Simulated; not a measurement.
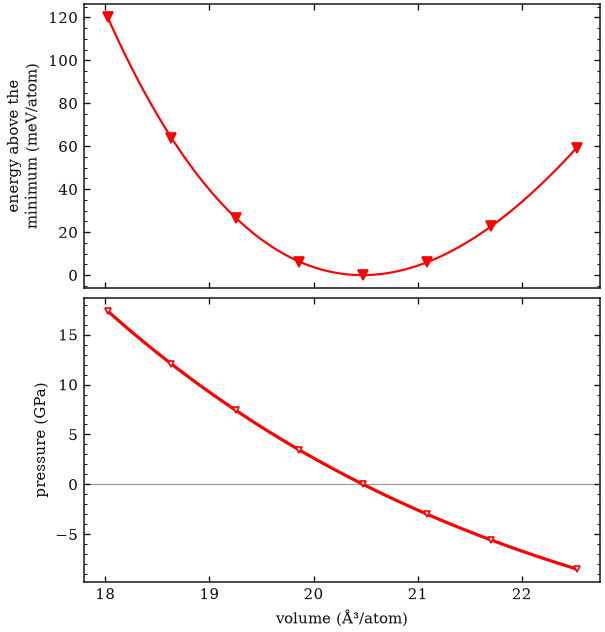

The plot gives the computed energy above the minimum and pressure against volume for Zr₂Ga, space group I4/mcm (No. 140).

Cell as given: a = 5.475 Å, b = 5.475 Å, c = 5.475 Å, α = 104.33°, β = 104.33°, γ = 120.33°; 6 atoms.

Calculation: third-order Birch-Murnaghan fit to density functional energies at scaled volumes of the given relaxed cell, shape and atoms relaxed at each volume; energies count from the fitted minimum; plane waves with PAW datasets, Γ-centred k mesh. Level: PBE, no spin polarisation.

wave cutoff 420 eV; k mesh 8×8×8; occupations Gaussian; smearing width 0.1 eV.

**How stiff is the solid, and where is its volume at rest?**

A third-order Birch–Murnaghan fit gives V0 = 20.47 Å³/atom, B0 = 107 GPa and B′ = 3.8.

**Read off the course of the pressure.**

It falls from 17.38 GPa at volume 18.021 Å³/atom to −8.48 GPa at 22.526 Å³/atom, and changes sign near 20.48 Å³/atom.

**Is there a gap?**

No, the levels on the k mesh show a metal at every point.

Timing: 8 of the runs behind this (inputs of 6 atoms) took 67 to 86 s of wall time each (median 78 s), on one thread of Intel Xeon Platinum 8488C (Sapphire Rapids), where recorded. Some hosts were shared with other jobs. The program was a development build.
